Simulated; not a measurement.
## STM study: Monolayer YBrO

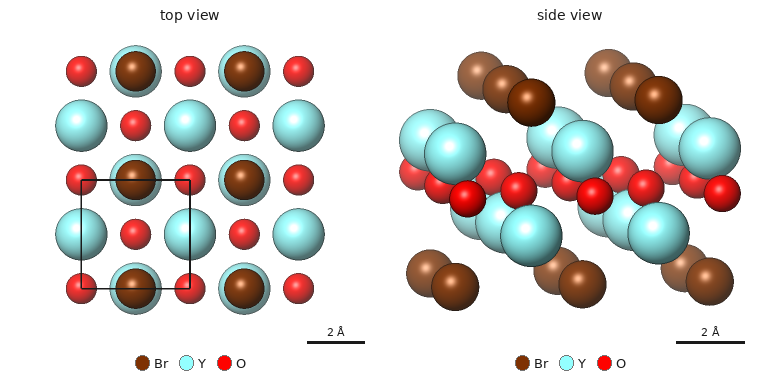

The relaxed structure from above and from the side.

The calculation used DFT PBE+D3(BJ), scalar-relativistic, plane waves, PAW. Cutoff 420 eV, 19 × 19 k-points, Gaussian smearing 0.05 eV, dipole correction. No spin polarisation. The semilocal functional makes this wide gap too small, and with it the biases at which current sets in. The run warns that the functional's potential is rough in the thin density of the vacuum, where the tip is; weak contrasts and barriers may feel it.

Tersoff–Hamann simulation (s-wave tip); biases are sample biases. Zero bias is put in the middle of the gap by convention. Bias windows are sharp sums over the levels of the k mesh.

```cif
data_structure
_symmetry_space_group_name_H-M 'P 1'
_symmetry_Int_Tables_number 1
_cell_length_a 3.8214
_cell_length_b 3.8214
_cell_length_c 25.6203
_cell_angle_alpha 90.000
_cell_angle_beta 90.000
_cell_angle_gamma 90.000
_cell_volume 374.13
loop_
_atom_site_label
_atom_site_type_symbol
_atom_site_fract_x
_atom_site_fract_y
_atom_site_fract_z
_atom_site_occupancy
Br1 Br 0.00000 0.50000 0.39032 1
Y1 Y 0.50000 0.00000 0.45566 1
O1 O 0.00000 0.00000 0.50000 1
O2 O 0.50000 0.50000 0.50000 1
Y2 Y 0.00000 0.50000 0.54434 1
Br2 Br 0.50000 0.00000 0.60968 1
```

### 1. One image

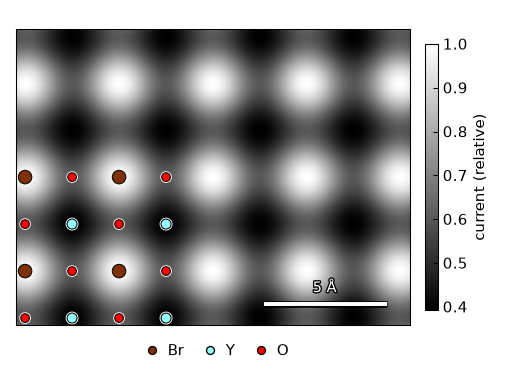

Constant-height image 5.0 Å above the topmost atom of this surface, sample bias −4.35 V. The atoms seen from above are drawn over one corner (deeper ones smaller).

Question: Assign the bright and dark features to the surface structure.

Answer: The brightest spots lie over the top Br atoms; the darkest points are over the sites above the Y atoms 1.7 Å below the top plane. The brightest point carries 2.5 times the current of the darkest.

### 2. Approach curves

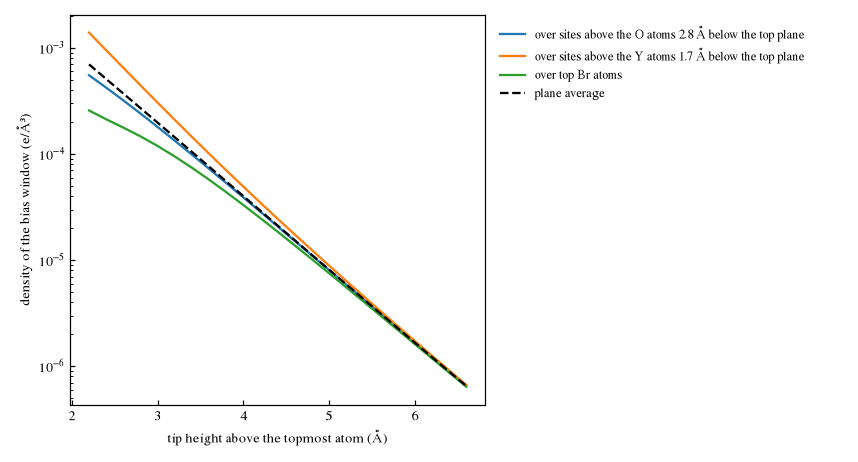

Approach curves over this surface at a sample bias of +2.95 V.

Question: Estimate the decay constant and the apparent barrier, and compare with the vacuum level, which the run puts 4.86 eV above zero bias.

Answer: Near 4 Å the plane average falls as exp(−1.60 z/Å), a factor of 4.9 per ångström, which gives an apparent barrier of 2.4 eV (0.952 eV Å² times the slope squared). The upper edge of the window lies 1.91 eV under the vacuum level. The apparent barrier is above 1.91 eV. At 4 Å the 0.35 eV of states nearest the upper edge carry 75 % of the density.

### 3. Barrier map

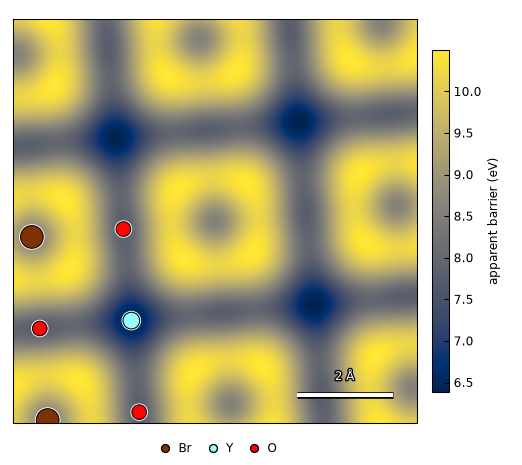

Map of the apparent barrier height, 0.952 eV Å² × (d ln I/dz)², 3.8 Å above this surface at −2.60 V; lighter colours are higher.

Question: Where is the apparent barrier highest and lowest, and over what range?

Answer: It is highest, 10.5 eV, over points 1.1 Å to the side of the top Br atoms, and lowest, 6.4 eV, over the sites above the Y atoms 1.7 Å below the top plane. The vacuum level lies 4.86 eV above zero bias, 7.22 eV above the highest filled states. The high values lie on or round the bright spots: there the density falls fastest, as the corrugation dies out with height.

### 4. Bias series

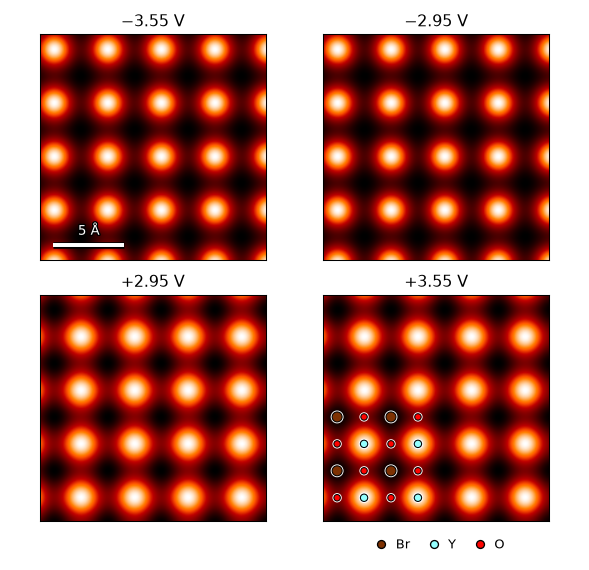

Constant-height images of this surface at 4 sample biases, each on its own colour scale; the last has the atoms seen from above drawn over one corner (deeper ones smaller).

Question: How do the images change with bias?

Answer:
| bias | height (Å) | bright/dark | brightest over |
| --- | --- | --- | --- |
| −3.55 V | 3.5 | 7.8 | top Br atoms |
| −2.95 V | 3.5 | 8.1 | top Br atoms |
| +2.95 V | 3.5 | 1.9 | sites above the Y atoms 1.7 Å below the top plane |
| +3.55 V | 3.5 | 1.2 | sites above the Y atoms 1.7 Å below the top plane |

The weakest contrasts here depend on the k mesh and on the tip.

On its k mesh the sheet has a gap of 4.70 eV, inside which this model gives no current; semilocal functionals usually make such gaps too small.

Timing: 3 timed runs behind this (inputs of 6 atoms) took 37 s to 3.5 min of wall time each, on one thread of Arm Neoverse N1. For example: PBE+D3(BJ) relaxation, 37 s. Launch command: `dft run input.yaml --threads 1 --pin off --max-ram 2211MiB --backend cpu --events-out ev --progress --plain --runs-dir out`. The hosts were shared, and the program was a development build.
